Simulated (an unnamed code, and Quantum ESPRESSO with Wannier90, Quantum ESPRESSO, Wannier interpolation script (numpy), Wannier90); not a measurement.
**SnTe in the unnamed code and in Quantum ESPRESSO with Wannier90**

The same cell of SnTe goes through two programs. Which numbers are robust?

Main program and level: unnamed code, and Quantum ESPRESSO with Wannier90; PBE, plane waves, spinors with spin–orbit coupling; Wannier interpolation.

The database entry behind the starting cell differs from later determinations by our own check (about 0.3 % short), so it need not match the best structure at ambient conditions.

## (1) The starting structure

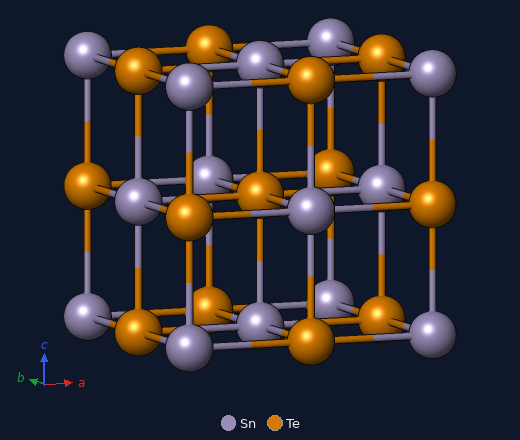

Start, viewed slightly off an axis; tin purple, tellurium orange. This picture shows the conventional cell, with its axes. Some periodic images of atoms are drawn too.

The cell is taken from the Crystallography Open Database. 

## (2) SCF on spinors, the unnamed code

Without spin–orbit coupling the spin Hall conductivity of a non-magnetic crystal vanishes, so the run uses two-component states. It also sets the energy scale for the windows of the Wannier step. A path through the zone is solved too, as a test for the model.

The input, input.yaml:

```yaml
crystal:
  lattice:
    - [0.0, 3.15085, 3.15085]
    - [3.15085, 0.0, 3.15085]
    - [3.15085, 3.15085, 0.0]
  atoms:
    - { symbol: Sn, position: [0.0, 0.0, 0.0] }
    - { symbol: Te, position: [0.5, 0.5, 0.5] }
kpoints:
  mp_grid: { grid: [6, 6, 6] }
  band_path:
    path:
      - [0.0, 0.0, 0.0]
      - [0.5, 0.0, 0.5]
      - [0.625, 0.25, 0.625]
      - [0.375, 0.375, 0.75]
      - [0.0, 0.0, 0.0]
      - [0.5, 0.5, 0.5]
    npoints: 15
scf:
  occupations: { method: fermi_dirac, width: 0.05 }
  n_extra_bands: 8
  max_iter: 120
hamiltonian:
  xc: pbe
  pseudopotentials: { kind: nc_fr }
magnetization:
  noncollinear: true
  spin_orbit: true
basis:
  ecutwfc: 870.0
output:
  write_bands: true
  eigenvalues: true
checkpoint:
  write: ck
```

Command:

```console
dft run input.yaml --threads 2 --pin off --max-ram 6144MiB --backend cpu --events-out ev --progress --plain --runs-dir out
```

Numbers of over 12 decimals in the logs are rounded to 6 here.

Output:

```text
Warning: basis.ecutwfc = 870 eV is below the records' recommended 1088.45545 eV, and the density's cutoff is lower with it unless basis.ecutrho_ratio is high enough to keep the records' density cutoff: compare with a run at a higher cutoff
scf.n_extra_bands = 8 over 30 filled bands (N_el = 30.0): the run solves 38 bands
Engine: dft, aarch64-unknown-linux-gnu
Pseudopotentials: kind: nc_fr
[...]
k-point 0: bands = [... 26 lower, 8.0891, 8.0891, 8.0891, 8.0891, 12.7387, 12.7387, 13.5832, 13.5832, ... 4 higher]
  k-point 1: bands = [... 26 lower, 8.1266, 8.1266, 8.6724, 8.6724, 11.8346, 11.8346, 12.4792, 12.4792, ... 4 higher]
  k-point 2: bands = [... 26 lower, 8.2751, 8.2751, 9.4082, 9.4082, 10.5909, 10.5909, 11.0991, 11.0991, ... 4 higher]
  k-point 15: bands = [... 26 lower, 5.5929, 5.5929, 8.0764, 8.0764, 12.0434, 12.0434, 13.4243, 13.4243, ... 4 higher]
[key lines of the parts left out:]
SCF converged after 7 iterations
Magnetization: |M| = 0.0000 μB,  M = (+0.0000, +0.0000, +0.0000) μB
Free energy (F): -4994.616118 eV
Fermi energy:    9.980304 eV
```

Elapsed: 31 s, on 2 threads of Arm Neoverse V2, shared host; peak memory 0.74 GiB; 61 s of CPU time.

This step gave:

- Fermi energy: 9.980 eV
- gap, the smaller of mesh and path: 0.258 eV

The run, held to time reversal, converged; its Fermi energy lies at 9.98 eV on this program's zero.

The cutoff lies under the one recommended for these potentials, to save time; total energies need not be converged at it.

## (3) The Wannier set

The dense sums are done on a tight-binding model made from this coarse mesh. The frozen window covers the Fermi energy, where the model has to be best; the outer window reaches high to give the trial orbitals states to project on.

Trial orbitals: Sn 5s, Sn 5p, Te 5s and Te 5p (16 spinor functions). The windows are counted from the Fermi energy of the run before: outer to 10.4 eV above it, frozen to 0.2 eV.

input.yaml, the sections that differ from step 2:

```yaml
kpoints:
  mp_grid: { grid: [6, 6, 6] }
checkpoint:
  read: ck
  post_process_only: true
output:
  wannier:
    kmesh: [4, 4, 4]
    projections:
      - { species: Sn, l: s, shell: 5 }
      - { species: Sn, l: p, shell: 5 }
      - { species: Te, l: s, shell: 5 }
      - { species: Te, l: p, shell: 5 }
    seedname: w
    disentanglement: { window: [-2.98, 20.34], frozen_window: [-2.98, 10.15] }
# crystal, scf, hamiltonian, magnetization, basis: as in step 2
```

Output:

```text
[...]
Crystal: 2 atoms, lattice volume = 62.562 Å³
Basis set: ecut = 870 eV, 3695 PW (Γ)
Bands: 38, of which v1, the nominal top of the filled ones, is band 30 counted from 1 (29 counted from 0)
Symmetry: 48 space group operations + 48 with time reversal
[...]
k-points: 16 of 216
Projection manifold: j_resolved (fully-relativistic pseudo-atomic orbitals)
[...]
--- Band table (eV; the first three rows and the last of 16) ---
  k-point 0: bands = [... 26 lower, 8.0891, 8.0891, 8.0891, 8.0891, 12.7387, 12.7387, 13.5832, 13.5832, ... 4 higher]
  k-point 1: bands = [... 26 lower, 8.1266, 8.1266, 8.6724, 8.6724, 11.8346, 11.8346, 12.4792, 12.4792, ... 4 higher]
  k-point 2: bands = [... 26 lower, 8.2751, 8.2751, 9.4082, 9.4082, 10.5909, 10.5909, 11.0991, 11.0991, ... 4 higher]
  k-point 15: bands = [... 26 lower, 5.5929, 5.5929, 8.0764, 8.0764, 12.0434, 12.0434, 13.4243, 13.4243, ... 4 higher]
[key lines of the parts left out:]
Magnetization: |M| = 0.0000 μB,  M = (+0.0000, +0.0000, +0.0000) μB
Free energy (F): -4994.616118 eV
Fermi energy:    9.980304 eV
```

Run time: 51 s. Hardware: 2 threads; peak memory 0.81 GiB; 1.7 min of CPU time.

The run warns that some states missed the solver's threshold; the test on the path below shows whether that reached the model.

The run wrote the overlaps, projections and energies for the next step.

## (4) Sums over the zone

The spin Berry curvature peaks sharply where spin–orbit coupling splits states near the Fermi energy, so the sum is repeated on finer meshes, and a temperature smooths the occupation step.

A script picks the subspace from the projections, lowers the spread by a short descent, and takes spin and orbital operators from the orthonormalised projections. Pairs of states closer than 0.02 eV are damped in the spin and orbital sums (the key broadening serves the optics alone). Meshes are rounded to multiples of the Wannier mesh, and the results are averaged over the point group, which imposes its zeros and equalities. The tops of the windows are set anew from the energies on the Wannier mesh. 

The input, berry.in:

```
seed = w
model = projections
fermi_energy = 9.97923
temperature = 300
threads = 2
meshes = 28 28 28  56 56 56  88 88 88
reduce_mesh = true
outer_window = -2.98 17.94
frozen_window = -2.98 10.40
subspace_iterations = 15
spread_steps = 150
start = atomic
broadening = 0.1
bands_file = bands.tsv
path = 0 0 0  0.5 0 0.5  0.625 0.25 0.625  0.375 0.375 0.75  0 0 0  0.5 0.5 0.5
check_window = 0.55
```

Command:

```console
python berry.py berry.in
```

Output:

```text
Wannier interpolation of Berry-phase quantities

 bands 50, functions 16, k-points 64 (4 4 4), neighbours 8
 states in the outer window: 18 to 28; frozen: 10 to 14
 subspace: Omega_I = 25.5264 A^2 after 9 iterations; least singular value of the projections 5.19e-01; spread descent 14 steps; share on the trial orbitals 0.9989
 total spread 36.9953 A^2
   n      centre (A)                     spread (A^2)
   1    0.0000    0.0000    0.0000     1.6373
   2    0.0000    0.0000    0.0000     1.6373
   3    0.0000    0.0000    0.0000     2.8992
   4    0.0000    0.0000    0.0000     2.8992
   5    0.0000    0.0000    0.0000     2.8992
   6    0.0000    0.0000    0.0000     2.8992
[...]
sums are averaged over 96 operations of the point group (48 with time reversal)

 bands on the path within 0.55 eV of the Fermi level: miss against the run's own, r.m.s. 17.0 meV, largest 32 meV (80 levels)
 model ready after 1 s

 anomalous Hall conductivity at the Fermi level (S/cm)
   mesh            T = 0: yz          zx          xy    |  T: yz          zx          xy       seconds   points summed
   28   28   28          0.0         0.0         0.0  |         0.0         0.0         0.0       6.0     21952
   56   56   56          0.0         0.0         0.0  |         0.0         0.0         0.0       1.9      6656
   88   88   88          0.0         0.0         0.0  |         0.0         0.0         0.0       5.8     20992
 mesh 28 28 28: spin Hall z:xy x:yz y:zx     198.3     198.3     198.3; orbital     351.9     351.9     351.9; Nernst   0.000   0.000   0.000
 mesh 56 56 56: spin Hall z:xy x:yz y:zx     195.2     195.2     195.2; orbital     353.2     353.2     353.2; Nernst   0.000   0.000   0.000
 mesh 88 88 88: spin Hall z:xy x:yz y:zx     194.9     194.9     194.9; orbital     353.3     353.3     353.3; Nernst   0.000   0.000   0.000
 largest part removed by the averaging on the shifted mesh 28 28 28 (noise of model and mesh): ahc 0, shc 7, ohc 8

 at the Fermi level, T = 300 K: states below 10.000, density of states 0.014 /eV a cell
[...]
plasma energies xx yy zz (eV):    0.224    0.224    0.224
[...]
spin Hall conductivity ((hbar/e) S/cm); rows current, columns field
   x         0.0        0.0        0.0
             0.0        0.0      194.9
             0.0     -194.9        0.0
   y         0.0        0.0     -194.9
             0.0        0.0        0.0
           194.9        0.0        0.0
   z         0.0      194.9        0.0
          -194.9        0.0        0.0
             0.0        0.0        0.0
 orbital (atom-centred) Hall conductivity ((hbar/e) S/cm); rows current, columns field
   x         0.0        0.0        0.0
             0.0        0.0      353.3
             0.0     -353.3        0.0
   y         0.0        0.0     -353.3
             0.0        0.0        0.0
           353.3        0.0        0.0
   z         0.0      353.3        0.0
          -353.3        0.0        0.0
             0.0        0.0        0.0
[...]
done after 15 s
```

Run time: 15 s. Hardware: 2 threads; peak memory 0.15 GiB.

The model follows the run's bands within 0.55 eV of the Fermi energy to 17 meV r.m.s. and 32 meV at worst, inside the 50 and 400 meV that were set as limits.

On the meshes from coarse to fine the spin Hall component z:xy at 300 K reads 198, 195 and 195 (hbar/e) S/cm. The last step changes it by under 1 %, so at the Fermi energy the sum has settled for this model.

T = 300 K, mesh [88, 88, 88]; the frozen window ends at +0.4 eV, and values beyond are untested. Spin Hall conductivity, z:xy = x:yz = y:zx against shift of the Fermi energy, zero at the neutral filling:

| shift of the Fermi energy (eV) | spin Hall conductivity, z:xy = x:yz = y:zx ((hbar/e) S/cm) |
| --- | --- |
| -1.4 | 141 |
| -1.2 | 132 |
| -1.0 | 131 |
| -0.8 | 138 |
| -0.6 | 150 |
| -0.4 | 148 |
| -0.2 | 153 |
| 0.0 | 195 |
| 0.2 | 239 |
| 0.4 | 493 |
| 0.6 | 730 |
| 0.8 | 619 |
| 1.0 | 340 |
| 1.2 | 184 |
| 1.4 | 86.3 |

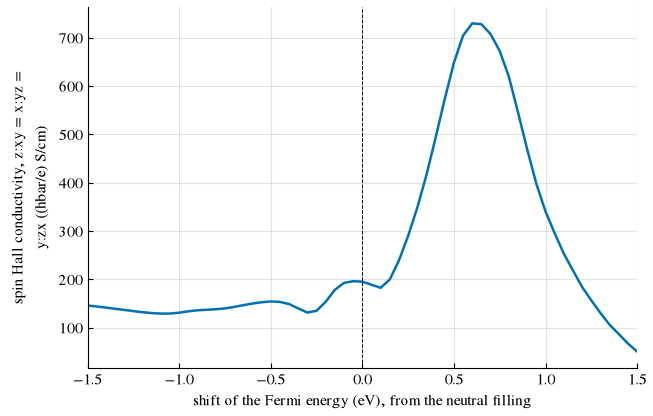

Spin Hall conductivity, z:xy = x:yz = y:zx against shift of the Fermi energy.

## (5) The state with spin–orbit coupling, Quantum ESPRESSO

The second program starts from the same cell.

The input, scf.in:

```
&control
  calculation = 'scf', prefix = 'w', outdir = './tmp', pseudo_dir = './pseudo'
/
&system
  ibrav = 0, nat = 2, ntyp = 2
  ecutwfc = 68
  occupations = 'smearing', smearing = 'fd', degauss = 0.003675
  nbnd = 39
  noncolin = .true., lspinorb = .true.
/
&electrons
  conv_thr = 1e-09, mixing_beta = 0.4, mixing_mode = 'plain', electron_maxstep = 100
/
CELL_PARAMETERS angstrom
 0.00000000 3.15085000 3.15085000
 3.15085000 0.00000000 3.15085000
 3.15085000 3.15085000 0.00000000
ATOMIC_SPECIES
 Sn 1.0 Sn.upf
 Te 1.0 Te.upf
ATOMIC_POSITIONS crystal
 Sn 0.00000000 0.00000000 0.00000000
 Te 0.50000000 0.50000000 0.50000000
K_POINTS automatic
 6 6 6 0 0 0
```

Command:

```console
OMP_NUM_THREADS=1 mpirun -n 2 pw.x -nk 2 -in scf.in > scf.out
```

Output:

```text
[excerpt: banner, timings and solver notes left out]
Program PWSCF v.7.5 starts
     bravais-lattice index     =            0
     lattice parameter (alat)  =       8.4206  a.u.
     unit-cell volume          =     422.1918 (a.u.)^3
     number of atoms/cell      =            2
     number of atomic types    =            2
     number of electrons       =        30.00
     number of Kohn-Sham states=           39
[...]
Called by electrons:
     Called by c_bands:
     Called by *egterg:
     Called by h_psi:
     General routines
     Parallel routines
=------------------------------------------------------------------------------=
   JOB DONE.
=------------------------------------------------------------------------------=
=------------------------------------------------------------------------------=
   JOB DONE.
=------------------------------------------------------------------------------=
[key lines of the parts left out:]
!    total energy              =    -367.20031483 Ry
the Fermi energy is     9.9839 ev
convergence has been achieved in   9 iterations
```

This step gave:

- Fermi energy: 9.984 eV

The run, held to time reversal, converged; its Fermi energy lies at 9.98 eV on this program's zero.

## (6) States on the Wannier mesh

This interface needs every point of a uniform mesh, without symmetry, and many empty states for the outer window.

The input, nscf.in:

```
&control
  calculation = 'nscf', prefix = 'w', outdir = './tmp', pseudo_dir = './pseudo', verbosity = 'low'
/
&system
  ibrav = 0, nat = 2, ntyp = 2
  ecutwfc = 68
  occupations = 'smearing', smearing = 'fd', degauss = 0.003675
  nbnd = 46
  noncolin = .true., lspinorb = .true.
  nosym = .true., noinv = .true.
/
&electrons
  conv_thr = 1e-09, mixing_beta = 0.4, mixing_mode = 'plain', electron_maxstep = 100, diago_full_acc = .true.
/
CELL_PARAMETERS angstrom
 0.00000000 3.15085000 3.15085000
 3.15085000 0.00000000 3.15085000
 3.15085000 3.15085000 0.00000000
ATOMIC_SPECIES
 Sn 1.0 Sn.upf
 Te 1.0 Te.upf
ATOMIC_POSITIONS crystal
 Sn 0.00000000 0.00000000 0.00000000
 Te 0.50000000 0.50000000 0.50000000
K_POINTS crystal
64
 0.0000000000 0.0000000000 0.0000000000 0.01562500
 0.0000000000 0.0000000000 0.2500000000 0.01562500
 0.0000000000 0.0000000000 0.5000000000 0.01562500
 ... (the rest of the uniform mesh)
```

Command:

```console
OMP_NUM_THREADS=1 mpirun -n 2 pw.x -nk 2 -in nscf.in > nscf.out
```

Output:

```text
[excerpt: banner, timings and solver notes left out]
[banner, memory and clock lines left out]
     bravais-lattice index     =            0
     lattice parameter (alat)  =       8.4206  a.u.
     unit-cell volume          =     422.1918 (a.u.)^3
     number of atoms/cell      =            2
     number of atomic types    =            2
     number of electrons       =        30.00
     number of Kohn-Sham states=           46
     kinetic-energy cutoff     =      68.0000  Ry
     charge density cutoff     =     272.0000  Ry
[...]
-26.4975 -26.4975 -12.5466 -12.5466 -12.5447 -12.5447 -11.5115 -11.5115
   -11.5076 -11.5076 -11.5042 -11.5042  -2.3288  -2.3288   3.2952   3.2952
     7.5756   7.5756   8.1884   8.1884   9.0787   9.0787  11.1734  11.1734
    11.7361  11.7361  11.7720  11.7720  15.1410  15.1410  15.9868  15.9868
    15.9902  15.9902  19.8059  19.8059  20.0142  20.0142
     the Fermi energy is     9.9829 ev
     (compare with:     9.9839 eV, computed in scf)
     XML data file, pseudopotentials, collected wavefunctions
```

## (7) The interface to Wannier90

Overlaps between neighbouring points give spreads and the position operator; the spin matrices serve the spin current.

The input, pw2wan.in:

```
&inputpp
  outdir = './tmp', prefix = 'w', seedname = 'w'
  write_mmn = .true., write_amn = .true., write_spn = .true., spn_formatted = .true.
/
```

Command:

```console
OMP_NUM_THREADS=1 mpirun -n 2 pw2wannier90.x -in pw2wan.in > pw2wannier90.out
```

Output:

```text
[excerpt: banner, timings and solver notes left out]
[banner, memory and clock lines left out]
     Reading nscf_save data
     ./tmp/w.save/
     IMPORTANT: XC functional enforced from input :
     Exchange-correlation= PBE
                           (   1   4   3   4   0   0   0)
     Any further DFT definition will be discarded
     Please, verify this is what you really want
     Reading collected, re-writing distributed wavefunctions
      Spin CASE ( non-collinear )
  Wannier mode is: standalone
  -----------------
  *** Reading nnkp
  -----------------
[...]
0.000000    0.000000    0.000000  1  1  1    1.000000
[... cut ...]
  *** Compute  A projections
  Number of local k points =       64
  AMN calculated
  ---------------
  *** Compute  M
  ---------------
  Number of local k points =       64
  MMN calculated
  ------------------
  *** Compute  Spin
  ------------------
  Number of local k points =       64
  SPIN calculated
  *** Orbital terms are not computed
  *** SHC terms are not computed
  ----------------
  *** Write bands
  ----------------
  *** Plot info is not printed
  *** Parity info is not printed
  ------------
  *** Stop pp
  ------------
     Internal routines:
     Internal routines:
```

Hardware: 2 MPI ranks.

## (8) Wannier90

The subspace is chosen for smoothness across the zone with the frozen states kept; with no localisation steps the functions are the projections of the trial orbitals on that subspace.

The input, w.win:

```
num_wann = 16
num_bands = 26
exclude_bands = 1-20
dis_win_max = 16.84
dis_froz_max = 10.4
dis_num_iter = 40
dis_conv_tol = 1e-7
dis_mix_ratio = 0.8
num_iter = 0
conv_tol = 1e-6
conv_window = 4
num_print_cycles = 50
guiding_centres = true
spinors = true
spn_formatted = true
write_u_matrices = true
begin projections
f=0.000000,0.000000,0.000000:s;p
f=0.500000,0.500000,0.500000:s;p
end projections
begin unit_cell_cart
ang
 0.00000000 3.15085000 3.15085000
 3.15085000 0.00000000 3.15085000
 3.15085000 3.15085000 0.00000000
end unit_cell_cart
begin atoms_frac
Sn 0.00000000 0.00000000 0.00000000
Te 0.50000000 0.50000000 0.50000000
end atoms_frac
mp_grid = 4 4 4
begin kpoints
 0.0000000000 0.0000000000 0.0000000000
 0.0000000000 0.0000000000 0.2500000000
 0.0000000000 0.0000000000 0.5000000000
 ... (the rest of the uniform mesh)
end kpoints
```

Command:

```console
OMP_NUM_THREADS=1 mpirun -n 2 wannier90.x w > wannier90.out
```

Output:

```text
[excerpt: banners, tables of k-points and intermediate centres left out]
                                    SYSTEM
                                    ------
                              Lattice Vectors (Ang)
                    a_1     0.000000   3.150850   3.150850
                    a_2     3.150850   0.000000   3.150850
                    a_3     3.150850   3.150850   0.000000
                   Unit Cell Volume:      62.56237  (Ang^3)
                        Reciprocal-Space Vectors (Ang^-1)
                    b_1    -0.997062   0.997062   0.997062
[...]
 All done: wannier90 exiting
```

This step gave:

```yaml
gauge_invariant_spread: 25.59 Å²
diagonal_spread: 4.44e-4 Å²
off_diagonal_spread: 11.79 Å²
total_spread: 37.38 Å²
```

Interpolated by postw90 (geninterp) along a path through the zone, the model misses the run's bands near the Fermi energy by 14 meV r.m.s. (33 meV at most).

[end of part 1 of 2]

[Logs and program files are shortened in this print: banners, set-up blocks, solver, clock and traceback lines can be left out without a mark of their own.]

[Logs are printed without paths, hosts, clocks, repeated set-up lines and the standing remarks that a program may print on its own settings, such as how far it seeks lower states.]

[Hosts, paths, dates, database ids (printed as entryN), source tags and the programs' standing remarks are cut or masked in the printed files.]

[Where a cell is said to come from a database of computed structures, the database is the Materials Project.]

[Lattice constants of own cells that a recipe calls measured were typed without a cited source.]
